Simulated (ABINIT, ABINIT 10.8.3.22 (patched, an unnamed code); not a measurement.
# A GW chain in ABINIT: H (Cmce)

Wanted: ground state, empty states, screening and self-energy for H (Cmce).

Calculated with ABINIT 10.8.3.22 (patched build); PBEsol and many-body steps on it, plane waves.

### 1. Set-up

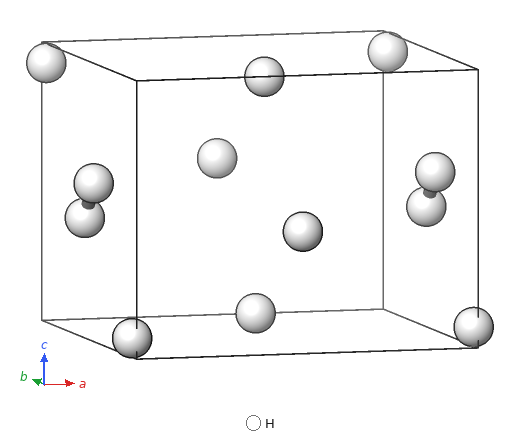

The cell as given, slightly off an axis (hydrogen white). This picture shows the conventional cell, with its axes. Bonds to atoms that aren't drawn are left out. Some periodic images of atoms are drawn too.

The cell and positions are those that the Materials Project relaxed with its own functionals (PBE, PBE+U or r2SCAN), kept fixed.

### 2. Ground state

This step: ABINIT 10.8.3.22 (patched build); DFT, PBEsol, plane waves, norm-conserving pseudopotentials.

The ground-state density comes first.

Input file run.abi:

```
acell 3*1.0 Angstrom
rprim 
  2.623481379900 -2.566904816800 0.000000000000
  2.623481379900 2.566904816800 0.000000000000
  0.000000000000 0.000000000000 4.141818000000
ntypat 1
znucl 1
natom 4
typat 1 1 1 1
xred 
  0.953295630000 0.046704370000 0.068508890000
  0.453295630000 0.546704370000 0.431491110000
  0.546704370000 0.453295630000 0.568508890000
  0.046704370000 0.953295630000 0.931491110000
pp_dirpath "pseudos"
pseudos "H.upf"
ecut 32
ngkpt 6 6 6
nshiftk 1
shiftk 0 0 0
kptopt 1
chksymbreak 0
nband 8
occopt 1
tolvrs 1e-10
nstep 60
prtwf 0
optforces 0
optstress 0
indata_prefix "in"
outdata_prefix "out"
tmpdata_prefix "tmp"
```

The run is started by

```console
> abinit run.abi > log
```

Numbers of over 12 decimals in the logs are rounded to 6 here.

Output:

```text
.Version 10.8.3.22 of ABINIT. v10.8.2 released Aug 2026.

 Symmetries : space group Cm c a (# 64); Bravais oC (1-face-center ortho.)
================================================================================
 Values of the parameters that define the memory need of the present run
     intxc =       0    ionmov =       0      iscf =       7    lmnmax =       3
     lnmax =       3     mgfft =      40  mpssoang =       2    mqgrid =    3001
     natom =       4  nloc_mem =       1    nspden =       1   nspinor =       1
    nsppol =       1      nsym =       8    n1xccc =       0    ntypat =       1
    occopt =       1   xclevel =       2
-    mband =           8        mffmem =           1         mkmem =          52
       mpw =        3277          nfft =       51840          nkpt =          52
================================================================================
  Rough estimation (10% accuracy) of disk space for files :
================================================================================

--------------------------------------------------------------------------------
------------- Echo of variables that govern the present computation ------------
--------------------------------------------------------------------------------
 -outvars: echo values of preprocessed input variables --------
            acell      1.8897261259E+00  1.8897261259E+00  1.8897261259E+00 Bohr

      chksymbreak           0
             ecut      3.20000000E+01 Hartree
-          fftalg         112

              ixc     -116133
              kpt      0.00000000E+00  0.00000000E+00  0.00000000E+00
                       1.66666667E-01  0.00000000E+00  0.00000000E+00
                       3.33333333E-01  0.00000000E+00  0.00000000E+00
                       5.00000000E-01  0.00000000E+00  0.00000000E+00
                       1.66666667E-01  1.66666667E-01  0.00000000E+00
                       3.33333333E-01  1.66666667E-01  0.00000000E+00
                       5.00000000E-01  1.66666667E-01  0.00000000E+00
                      -3.33333333E-01  1.66666667E-01  0.00000000E+00
                      -1.66666667E-01  1.66666667E-01  0.00000000E+00
   [... 39 further rows ...]
                       3.33333333E-01  3.33333333E-01  5.00000000E-01
                       5.00000000E-01  3.33333333E-01  5.00000000E-01
                       outvar_i_n : Printing only first  50 k-points.
         kptrlatt        6    0    0      0    6    0      0    0    6
          kptrlen      4.16160246E+01
P           mkmem          52
            natom           4
            nband           8
            ngfft          36      36      40
             nkpt          52
            nstep          60
             nsym           8
           ntypat           1
              occ      2.000000  2.000000  0.000000  0.000000  0.000000  0.000000
                       0.000000  0.000000
        optforces           0
        optstress           0
            prtwf           0
            rprim      2.6234813799E+00 -2.5669048168E+00  0.0000000000E+00
[...]
spgroup          64

           tolvrs      1.00000000E-10

             xred      9.5329563000E-01  4.6704370000E-02  6.8508890000E-02
[...]
znucl        1.00000

================================================================================

 chkinp: Checking input parameters for consistency.

================================================================================
== DATASET  1 ==================================================================
-   mpi_nproc: 1, omp_nthreads: -1 (-1 if OMP is not activated)

--- !DatasetInfo
iteration_state: {dtset: 1, }
dimensions: {natom: 4, nkpt: 52, mband: 8, nsppol: 1, nspinor: 1, nspden: 1, mpw: 3277, }
cutoff_energies: {ecut:  32.0, pawecutdg:  -1.0, }
electrons: {nelect:   4.00000000E+00, charge:   0.00000000E+00, occopt:   1.00000000E+00, tsmear:   1.00000000E-02, }

 Real(R)+Recip(G) space primitive vectors, cartesian coordinates (Bohr,Bohr^-1):
 R(1)=  4.9576613 -4.8507471  0.0000000  G(1)=  0.1008540 -0.1030769  0.0000000
 R(2)=  4.9576613  4.8507471  0.0000000  G(2)=  0.1008540  0.1030769  0.0000000
 R(3)=  0.0000000  0.0000000  7.8269017  G(3)=  0.0000000  0.0000000  0.1277645
 Unit cell volume ucvol=  3.7644832E+02 bohr^3
 Angles (23,13,12)=  9.00000000E+01  9.00000000E+01  8.87509716E+01 degrees

 getcut: wavevector=  0.0000  0.0000  0.0000  ngfft=  36  36  40
         ecut(hartree)=     32.000   => boxcut(ratio)=   2.00692

--- Pseudopotential description ------------------------------------------------
- H Generated using ONCVPSP code by D. R. Hamann
-  1.00000   1.00000  180301                  znucl, zion, pspdat
12 -116133 1 -1 1180                          pspcod,pspxc,lmax,lloc,mmax
     nproj     2     1
  pspatm : epsatm=    0.35585368
         --- l  ekb(1:nproj) -->
[...]
1   -0.494138
 pspatm: atomic psp has been read  and splines computed

   5.69365882E+00                                ecore*ucvol(ha*bohr**3)
--------------------------------------------------------------------------------

_setup2: Arith. and geom. avg. npw (full set) are    3255.014    3255.002

================================================================================

--- !BeginCycle
iteration_state: {dtset: 1, }
solver: {iscf: 7, nstep: 60, nline: 4, wfoptalg: 0, }
tolerances: {tolvrs: 1.00E-10, }

     iter   Etot(hartree)      deltaE(h)  residm     vres2
 ETOT  1  -2.281030    -2.281E+00 3.172E-02 6.771E+01
 ETOT  2  -2.295163    -1.413E-02 7.461E-04 3.067E+00
 ETOT  3  -2.295189    -2.551E-05 3.320E-05 2.081E-01
 ETOT  4  -2.295192    -3.436E-06 2.648E-06 2.479E-03
 ETOT  5  -2.295192    -6.339E-08 2.888E-07 4.447E-05
 ETOT  6  -2.295192    -1.107E-09 3.135E-08 4.263E-07
 ETOT  7  -2.295192    -3.287E-12 3.699E-09 1.800E-08
 ETOT  8  -2.295192    -1.550E-13 4.772E-10 3.117E-10
 ETOT  9  -2.295192    -5.196E-14 5.496E-11 8.129E-12

 At SCF step    9       vres2   =  8.13E-12 < tolvrs=  1.00E-10 =>converged.

--- !ResultsGS
iteration_state: {dtset: 1, }
comment   : Summary of ground state results
lattice_vectors:
- [  4.9576613,  -4.8507471,   0.0000000, ]
- [  4.9576613,   4.8507471,   0.0000000, ]
- [  0.0000000,   0.0000000,   7.8269017, ]
lattice_lengths: [   6.93600,    6.93600,    7.82690, ]
lattice_angles: [ 90.000,  90.000,  88.751, ] # degrees, (23, 13, 12)
lattice_volume:   3.7644832E+02
convergence: {deltae: -5.196E-14, res2:  8.129E-12, residm:  5.496E-11, diffor:  0.000E+00, }
etotal    :  -2.29519204E+00
entropy   :   0.00000000E+00
fermie    :  -3.06689192E-01
cartesian_stress_tensor: null
pressure_GPa: null
xred      :
- [  9.5330E-01,   4.6704E-02,   6.8509E-02,  H]
- [  4.5330E-01,   5.4670E-01,   4.3149E-01,  H]
- [  5.4670E-01,   4.5330E-01,   5.6851E-01,  H]
- [  4.6704E-02,   9.5330E-01,   9.3149E-01,  H]
cartesian_forces: null
force_length_stats: {min: null, max: null, mean: null, }

 Integrated electronic density in atomic spheres:
 ------------------------------------------------
 Atom  Sphere_radius  Integrated_density
[...]
4        2.00000          1.49183543
================================================================================

 ----iterations are completed or convergence reached----

 Mean square residual over all n,k,spin=   13.532E-14; max=  54.963E-12
 reduced coordinates (array xred) for    4 atoms
       0.953295630000      0.046704370000      0.068508890000
       0.453295630000      0.546704370000      0.431491110000
       0.546704370000      0.453295630000      0.568508890000
       0.046704370000      0.953295630000      0.931491110000
 rms dE/dt=  0.0000E+00; max dE/dt=  0.0000E+00; dE/dt below (all hartree)
    1       0.000000000000      0.000000000000      0.000000000000
    2       0.000000000000      0.000000000000      0.000000000000
    3       0.000000000000      0.000000000000      0.000000000000
    4       0.000000000000      0.000000000000      0.000000000000

 cartesian coordinates (angstrom) at end:
    1      2.623481    -2.327133     0.283751
    2      2.623481     0.239771     1.787158
    3      2.623481    -0.239771     2.354660
    4      2.623481     2.327133     3.858067
 length scales=  1.889726125908  1.889726125908  1.889726125908 bohr
              =  1.000000000000  1.000000000000  1.000000000000 angstroms
 prteigrs : about to open file out_EIG
 Fermi (or HOMO) energy (hartree) =  -0.30669   Average Vxc (hartree)=  -0.17992
 Eigenvalues (hartree) for nkpt=  52  k points:
 kpt#   1, nband=  8, wtk=  0.00463, kpt=  0.0000  0.0000  0.0000 (reduced coord)
  -0.37352   -0.30669    0.10854    0.15654    0.17345    0.25001    0.26008    0.31380
 prteigrs : prtvol=0 or 1, do not print more k-points.

--- !EnergyTerms
iteration_state     : {dtset: 1, }
comment             : Components of total free energy in Hartree
kinetic             :  2.19603137963947E+00
hartree             :  8.27909595030959E-01
xc                  : -1.33534534985806E+00
Ewald energy        : -5.48518012106261E-01
psp_core            :  1.51246759807099E-02
local_psp           : -3.06200997318263E+00
non_local_psp       : -3.88384354682023E-01
total_energy        : -2.29519203917783E+00
total_energy_eV     : -6.24553570867688E+01
band_energy         : -1.32834635874392E+00

== END DATASET(S) ==============================================================
================================================================================

 -outvars: echo values of variables after computation  --------
           etotal     -2.2951920392E+00
            nband           8
             nkpt          52
          spgroup          64
 [... the other variables as echoed above ...]

 Calculation completed.
```

The job ended after 19 s (1 MPI rank of Intel Xeon Platinum 8375C at 2.90GHz (Ice Lake), shared host; peak memory 0.09 GiB).

Numbers from this step:

* total energy: -62.4554 eV
* gap: 9.148 eV
* k of the valence top: 0, 0, 0
* k of the conduction bottom: 0.5, 0, 0.5
* least direct gap: 9.771 eV

The gap is indirect, with the least direct gap 0.62 eV higher.

(Part 1 of 3 ends here.)

[Paths, hosts, dates, memory and timing lines, banners, echoed tables and standing remarks are left out of the program output.]

[Logs are printed without paths, hosts, clocks, repeated set-up lines and the standing remarks that a program may print on its own settings, such as how far it seeks lower states.]

[Runs of the session that timed out or met a known fault of the program may be left out.]

[Hosts, paths, dates, database ids (printed as entryN), source tags and the programs' standing remarks are cut or masked in the printed files.]

[G0W0 gaps are taken among the corrected bands and points alone; a level outside them can change the order at an edge.]

[Where the unnamed code stands beside ABINIT at settings called matched, ABINIT's density can come from a denser mesh and the files from another edition; pairs whose starting gaps differed by over 0.03 eV were left out, so agreement reads better than it is.]
